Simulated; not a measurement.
**How Cu3N absorbs and reflects light**

What colour and refractive index does Cu3N have at this level of theory? The cell comes from an older database entry, whose edges can differ from later determinations, mostly by under a per cent.

Program: an electronic-structure code. Level of theory: DFT, PBE, plane-wave PAW, default files, scalar-relativistic, independent-particle optical response without local fields. Results are calculated unless marked as measured.

The database entry behind the starting cell differs from later determinations by our own check (0.1 to 0.3 % short, probably kX units), so it need not match the best structure at ambient conditions.

### Step 1. The structure

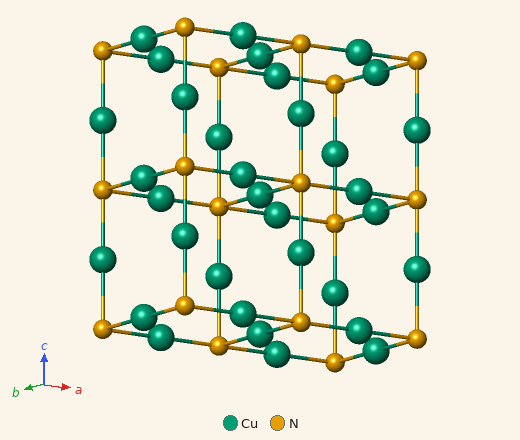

The starting structure, seen from a free direction (copper teal, nitrogen orange). 2×1×2 cells are drawn. Some periodic images of atoms are drawn too.

### Step 2. Ground state and bands

The self-consistent density comes first; it also tells whether there is a gap, which decides the occupations and the need for a Drude term.

This step: DFT, PBE, plane-wave PAW, default files, scalar-relativistic, ground state.

Input file input.yaml:

```yaml
crystal:
  lattice:
    - [3.807, 0.0, 0.0]
    - [0.0, 3.807, 0.0]
    - [0.0, 0.0, 3.807]
  atoms:
    - { symbol: Cu, position: [0.0, 0.0, 0.5] }
    - { symbol: Cu, position: [0.0, 0.5, 0.0] }
    - { symbol: Cu, position: [0.5, 0.0, 0.0] }
    - { symbol: "N", position: [0.0, 0.0, 0.0] }
kpoints:
  mp_grid: { grid: [6, 6, 6] }
  band_path:
    path:
      - [[0.0, 0.0, 0.0], [0.0, 0.5, 0.0], [0.5, 0.5, 0.0], [0.0, 0.0, 0.0], [0.5, 0.5, 0.5], [0.0, 0.5, 0.0]]
      - [[0.5, 0.5, 0.0], [0.5, 0.5, 0.5]]
    npoints: 10
scf:
  occupations: { method: fermi_dirac, width: 0.05 }
  n_extra_bands: 8
hamiltonian:
  xc: pbe
  pseudopotentials: { kind: paw }
output:
  forces: true
  stress: true
  populations: true
  write_bands: true
  write_density: true
  write_potential: true
  elf: true
  volumetric_format: npy
```

Launch:

```
$ dft run input.yaml --threads 4 --pin off --max-ram 8192MiB --backend cpu --events-out ev --progress --plain --runs-dir out
```

Numbers of over 12 decimals in the logs are rounded to 6 here.

What it wrote:

```text
scf.n_extra_bands = 8 over 31 filled bands (N_el = 62.0): the run solves 39 bands
Engine: dft, x86_64-unknown-linux-gnu
Pseudopotentials: kind: paw
Pseudopotential: Cu, paw, valence charge 19, recommended cutoff 420 eV (normal), Cu.paw
Pseudopotential: N, paw, valence charge 5, recommended cutoff 420 eV (normal), N.paw
Functional definition: PBE
  parameter kappa = 0.804
  parameter beta = 0.066725
  exchange = pbe_x(kappa = kappa, mu = beta*pi^2/3)
  correlation = pbe_c(beta = beta)
Crystal: 4 atoms, lattice volume = 55.176 Å³
Basis set: ecut = 420 eV, 1045 PW (Γ), exchange–correlation on 54×54×54 points (8 copies of the dense FFT grid, shifted against one another)
Bands: 39, of which v1, the nominal top of the filled ones, is band 31 counted from 1 (30 counted from 0)
Symmetry: 48 space group operations
Space group: Pm-3m (ITA 221), of the structure as read, at distance tolerance 3.8e-5 Å
k-points: 20 of 216
Non-local potential: Cu, projectors of the file, l = 0: 3, l = 1: 2, l = 2: 3, l = 3: 1
Non-local potential: N, projectors of the file, l = 0: 2, l = 1: 2, l = 2: 1
PAW form: soft (Blöchl's): semilocal exchange-correlation on the pseudo side does not see the compensation charge
PAW one-centre angular grid: Cu, 590 points (default); XC on 64 Gauss nodes
PAW one-centre angular grid: N, 110 points (default); XC on 64 Gauss nodes
Initial density: superposition of atomic densities (neutral atoms: chi_scale 0, normalization atom), corrected by the library's trained network
Initial wavefunctions: pseudopotential atomic-orbital guess
Functional: x = pbe(κ = 0.804, μ = 0.219515), c = pbe(β = 0.066725)
SCF iter   1: F=—  HF=-20258.320756 eV  |F-HF|=—  |Δ(HF+E_count)|=         —  Δρ=3.85e-3  dr2=4.39e-3  ethr=1.77e-3  ⟨swp⟩=5.9  Hψ=2783  notcnv=0  defer=9
preconditioner: auto → Resta (q_TF=auto, 2.782 Å⁻¹)  ε∞=9.7  [insulator: Δε(μ)=0.183 eV  Ē_g=10.431 eV  σ=0.050 eV  W_gap=0.72  n_scr=18 (ndim 8)  ℏωp=30.8 eV  f_vac=0.120  D(μ)=0.17/eV (n_scr^D=0)  ε∞_Penn≈9.7]
SCF iter   2: F=—  HF=-20258.320930 eV  |F-HF|=—  |Δ(HF+E_count)|=   1.74e-4  Δρ=2.14e-3  dr2=9.69e-4  ethr=7.08e-6  ⟨swp⟩=2.0  Hψ=1399  notcnv=0  defer=26
SCF iter   3: F=—  HF=-20258.320652 eV  |F-HF|=—  |Δ(HF+E_count)|=   2.79e-4  Δρ=1.15e-3  dr2=4.18e-4  ethr=1.56e-6  ⟨swp⟩=2.0  Hψ=1280  notcnv=0  defer=26
SCF iter   4: F=—  HF=-20258.320665 eV  |F-HF|=—  |Δ(HF+E_count)|=   1.32e-5  Δρ=3.96e-4  dr2=4.30e-5  ethr=6.74e-7  ⟨swp⟩=2.2  Hψ=949  notcnv=0  defer=26
SCF iter   5: F=—  HF=-20258.320642 eV  |F-HF|=—  |Δ(HF+E_count)|=   2.31e-5  Δρ=1.72e-4  dr2=9.19e-6  ethr=6.93e-8  ⟨swp⟩=2.0  Hψ=1058  notcnv=0  defer=26
SCF iter   6: F=—  HF=-20258.320649 eV  |F-HF|=—  |Δ(HF+E_count)|=   6.65e-6  Δρ=3.40e-5  dr2=6.94e-7  ethr=1.48e-8  ⟨swp⟩=2.0  Hψ=1036  notcnv=0  defer=26
SCF iter   7: F=—  HF=-20258.320649 eV  |F-HF|=—  |Δ(HF+E_count)|=   9.08e-7  Δρ=1.82e-5  dr2=1.99e-7  ethr=1.12e-9  ⟨swp⟩=2.0  Hψ=1033  notcnv=0  defer=26
SCF iter   8: F=-20258.320650 eV  HF=-20258.320650 eV  |F-HF|=1.16e-8  |Δ(HF+E_count)|=   2.39e-7  Δρ=3.36e-6  dr2=1.30e-8  ethr=1.61e-10  ⟨swp⟩=11.7  Hψ=5189  notcnv=0
SCF 1 converged in 8 iterations: F = -20258.320650 eV  dr2 = 1.30e-8
  greatest PAW one-centre occupation: 1.000 electrons in one spin orbital (limit 2), on the Cu atom at site 0 (counted from 0), in its partial waves of l = 0
NSCF: frozen V_eff on 62 k-points
SCF converged after 8 iterations
Free energy (F): -20258.320650 eV
Harris-Foulkes:  -20258.320650 eV  (|F-HF|=1.16e-8)
Internal energy: -20258.318746 eV  (E = F + TS)
E sigma→0 (E₀):  -20258.319698 eV
Entropy (-TS):   -0.001904 eV (-0.476 meV/atom)
Fermi energy:    11.364173 eV
--- Per-component energies (eV) ---
  E_band       = -1384.883988
  E_kinetic    = 1028.163098
  E_local      = -15424.666110  (includes V_loc(G=0)·N_el)
  E_nonlocal   = 1225.881663
  E_hartree    = 6796.108571
  E_xc         = -325.366057
  E_vxc        = -418.567801  (∫ρ·V_xc dr)
  E_paw        = -5123.379235  (= ΣΔE_a)
  E_vpaw       = -1387.905646  (= ΣTr[D̂ρ^β])
  E_aug_tail   = 0.000981  (compensation charges beyond the density's cutoff)
  E_ewald      = -8435.061658
  E_smearing   = -0.001904  (= −TS)
  E_closure    = -0.000000  (closes the sum)
  Σ components = -20258.320650   (vs F -20258.320650, Δ=0.00e0)
--- Forces (eV/Å), atoms counted from 1 ---
  atom   1  Cu     0.00000000     0.00000000     0.00000000
  atom   2  Cu     0.00000000     0.00000000     0.00000000
  atom   3  Cu    -0.00000000    -0.00000000     0.00000000
  atom   4  N     -0.00000000     0.00000000    -0.00000000
  max |Σ_I F_I| component: 8.43e-29 eV/Å
--- Stress (GPa, compression-positive) ---
        2.038270      -0.000000       0.000000
        0.000000       2.038270       0.000000
        0.000000       0.000000       2.038270
  P = ⅓ Tr σ = 2.0383 GPa (20.383 kbar)
--- Band table (eV; the first three rows and the last of 20) ---
  k-point 0: bands = [... 27 lower, 9.4576, 9.4576, 9.4576, 9.5074, 12.2919, 16.5522, 16.5522, 17.8492, ... 4 higher]
  k-point 1: bands = [... 27 lower, 9.4383, 9.4577, 9.5348, 9.5348, 12.5785, 15.5194, 16.7210, 17.9799, ... 4 higher]
  k-point 2: bands = [... 27 lower, 9.2526, 9.4580, 9.7372, 9.7372, 12.8763, 14.7194, 17.2634, 18.2809, ... 4 higher]
  k-point 19: bands = [... 27 lower, 9.4197, 11.2786, 11.2786, 11.2786, 12.0425, 12.0425, 12.0425, 17.4189, ... 4 higher]
--- Löwdin populations: 4 sites ---
  site symbol       q [e]
     0     Cu     18.4948
     1     Cu     18.4948
     2     Cu     18.4948
     3      N      6.1938
  spilling = 0.005190 (of n_electrons = 62.000000)
```

The job ended after 1.6 s (4 threads of Intel Xeon Platinum 8488C (Sapphire Rapids), shared host; peak memory 0.43 GiB).

This step gave:

```
free energy                  : -20258.3206 eV
Fermi energy                 : 11.36 eV
gap by band count            : 0.1666 eV
electrons                    : 62
symmetry operations          : 48
pressure                     : 2.038 GPa
volume                       : 55.18 Å³
gap on the path              : 0.1666 eV
least direct gap on the path : 0.6979 eV
```

There is a gap, 0.17 eV on the path, so no carriers' term is needed. The cell is left with a pressure of 2.0 GPa, as it stands unrelaxed at this level.

The electronic bands at the labelled points (eV, zero at the Fermi level; v1 is the highest filled band, c1 the lowest empty one):

```csv
point,v4,v3,v2,v1,c1,c2,c3,c4
Γ,-1.91,-1.91,-1.91,-1.86,0.93,5.19,5.19,6.49
X,-2.26,-1.91,-1.50,-1.50,1.48,3.24,6.67,7.11
M,-2.22,-1.15,-1.15,-0.78,0.08,3.45,4.74,4.74
Γ,-1.91,-1.91,-1.91,-1.86,0.93,5.19,5.19,6.49
R,-1.94,-0.09,-0.09,-0.09,0.68,0.68,0.68,6.05
X,-2.26,-1.91,-1.50,-1.50,1.48,3.24,6.67,7.11
jump to M,-2.22,-1.15,-1.15,-0.78,0.08,3.45,4.74,4.74
R,-1.94,-0.09,-0.09,-0.09,0.68,0.68,0.68,6.05
```

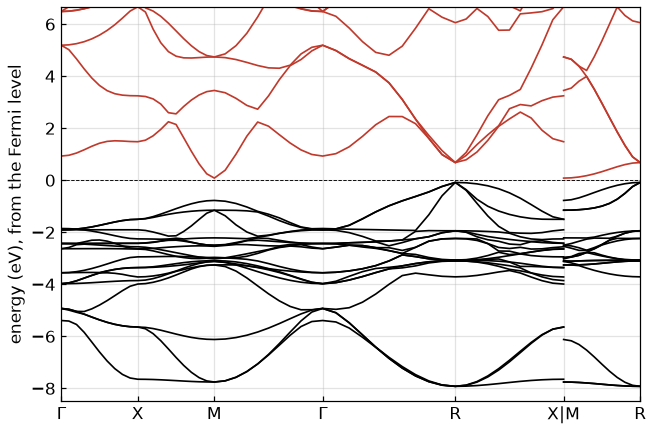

Electronic bands along the path; lines of filled and empty bands in two colours.

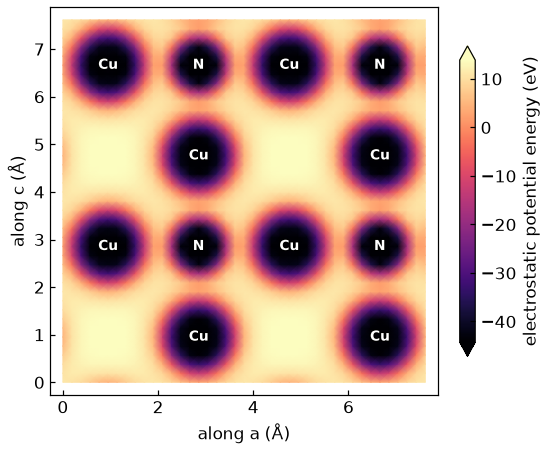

Electrostatic potential energy in the ac plane at fractional y = 0.000, with atoms of Cu and N within 0.2 Å of it. With pseudopotentials it is smooth inside the atoms' cores, unlike the true potential. The map starts off the cell's origin, so that atoms lie inside it.

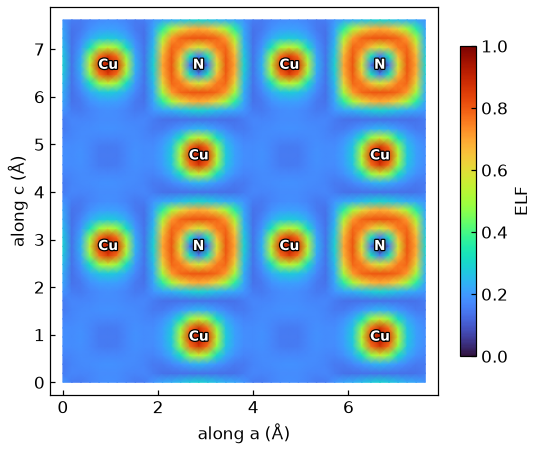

ELF in the ac plane at fractional y = 0.000, with atoms of Cu and N within 0.2 Å of it. It is the smooth field of the valence electrons, not physical close to the nuclei. The map starts off the cell's origin, so that atoms lie inside it.

### Step 3. Spectrum

With the density converged, the vertical transitions are summed over the zone.

This step: DFT, PBE, plane-wave PAW, default files, scalar-relativistic, independent-particle optical response without local fields.

input.yaml, the sections that differ from step 2:

```yaml
kpoints:
  mp_grid: { grid: [6, 6, 6] }
scf:
  occupations: { method: gaussian, width: 0.02 }
output:
  optics:
    e_range: [0, 22]
    de: 0.05
    sigma: 0.2
    nscf_kmesh: { grid: [8, 8, 8] }
    bands: { spectra_wanted_up_to: 22 }
# crystal, hamiltonian: as in step 2
```

What it wrote:

```text
[...]
Crystal: 4 atoms, lattice volume = 55.176 Å³
Basis set: ecut = 420 eV, 1045 PW (Γ)
Bands: 38, of which v1, the nominal top of the filled ones, is band 31 counted from 1 (30 counted from 0)
Symmetry: 48 space group operations
[...]
k-points: 20 of 216
[...]
SCF iter   1: F=—  HF=-20258.320202 eV  |F-HF|=—  |Δ(HF+E_count)|=         —  Δρ=4.01e-3  dr2=4.92e-3  ethr=1.77e-3  ⟨swp⟩=5.5  Hψ=2647  notcnv=0
[...]
SCF iter  11: F=-20258.320119 eV  HF=-20258.320119 eV  |F-HF|=7.28e-12  |Δ(HF+E_count)|=  1.46e-11  Δρ=8.81e-8  dr2=2.80e-12  ethr=1.00e-12  ⟨swp⟩=5.3  Hψ=2392  notcnv=0
SCF 1 converged in 11 iterations: F = -20258.320119 eV  dr2 = 2.80e-12
[...]
NSCF: frozen V_eff on 35 k-points
output.optics: what the bands over the 67 summed would add to eps1, eps2 and the energy-loss function is held between a lower and an upper bound (7 Lanczos steps). eps1, eps2 and their loss function (loss_summed_bands) are given on every row as the summed bands alone make them. Along an axis, on a row where the two bounds hold the loss function to about 1 % of the greater of itself and 0.5 % of |1/eps|, its cell (loss_completed) is given, with the completed eps1 and eps2 that it is formed of (a cell that is left empty reads nan in the table and null in the record). The two bounds hold it so along every axis on all 441 rows up to 22.000 eV. [rest of the remark cut]
SCF converged after 11 iterations
Free energy (F): -20258.320119 eV
[...]
Internal energy: -20258.320119 eV  (E = F + TS)
E sigma→0 (E₀):  -20258.320119 eV
Fermi energy:    11.364330 eV
[...]
--- Band table (eV; the first three rows and the last of 20) ---
  k-point 0: bands = [... 27 lower, 9.4622, 9.4622, 9.4622, 9.5103, 12.2961, 16.5537, 16.5537, 17.8501, ... 3 higher]
  k-point 1: bands = [... 27 lower, 9.4412, 9.4623, 9.5394, 9.5394, 12.5825, 15.5211, 16.7224, 17.9808, ... 3 higher]
  k-point 2: bands = [... 27 lower, 9.2555, 9.4625, 9.7417, 9.7417, 12.8796, 14.7222, 17.2648, 18.2819, ... 3 higher]
  k-point 19: bands = [... 27 lower, 9.4234, 11.2826, 11.2826, 11.2826, 12.0428, 12.0428, 12.0428, 17.4201, ... 3 higher]
```

Wall time 20 s (4 threads); peak memory 1.1 GiB.

Read-outs, printed or worked out from the files:

| Quantity | Value |
| --- | --- |
| electronic dielectric constant ε∞, mean over x, y and z (by symmetry where fewer were run) | 14.73 |
| absorption onset, first axis (α over 10⁴ cm⁻¹, or the direct gap if that lies higher) | 0.6945 eV |
| main peak of Im epsilon, first axis | 1.463 eV |
| centre of weight of the strongest loss peak in the window | 15.69 eV |
| photocurrent from vertical transitions in a film 500 nm thick on a perfect mirror (two passes), AM1.5G, no front reflection, all carriers collected | 60.03 mA/cm² |
| least direct gap on the mesh | 0.6945 eV |
| bands summed | 67 |
| spectra valid up to | 34.95 eV |
| program's estimate of the k-sum error in Im epsilon | 0.09 % |
| electrons in the f-sum | 19.76 |

The Im ε, any direction has structure finer than the step of the table below, so its rows give means over 1 eV, whole bins alone (the curve runs from 0 to 22 eV). Peaks (eV: height): 1.4: 16.5, 3.2: 10.2.

Im ε, any direction against photon energy; means over each step:

```csv
photon energy (eV),"Im ε, any direction"
1,7.40
2,11.1
3,8.62
4,6.64
5,4.77
6,5.03
7,3.93
8,3.15
9,3.59
10,2.90
11,1.80
12,1.67
13,1.60
14,1.21
15,0.971
16,0.654
17,0.530
18,0.596
19,0.673
20,0.775
21,0.855
```

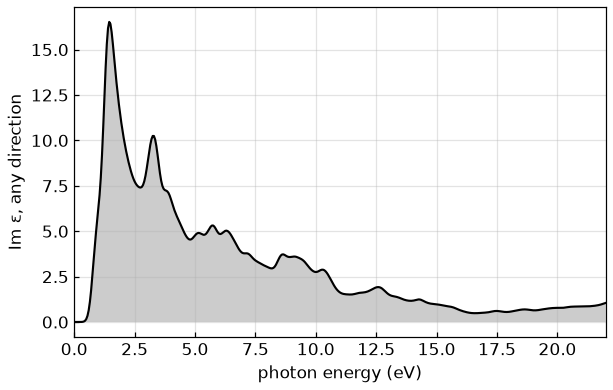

Im ε, any direction, plotted against photon energy.

Table of Re ε, any direction by photon energy:

```csv
photon energy (eV),"Re ε, any direction"
0,14.7
2,4.87
4,1.06
6,1.18
8,0.661
10,-0.179
12,0.269
14,0.131
16,0.179
18,0.790
20,0.901
22,0.798
```

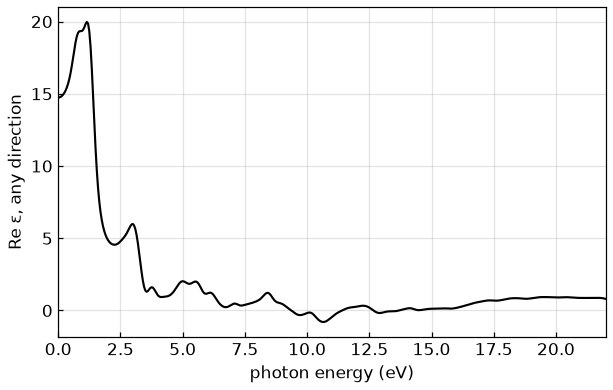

Re ε, any direction against photon energy.

(Continued in part 2 of 2.)

[Logs are printed without paths, hosts, clocks, repeated set-up lines and the standing remarks that a program may print on its own settings, such as how far it seeks lower states.]

[Hosts, paths, dates, database ids (printed as entryN), source tags and the programs' standing remarks are cut or masked in the printed files.]
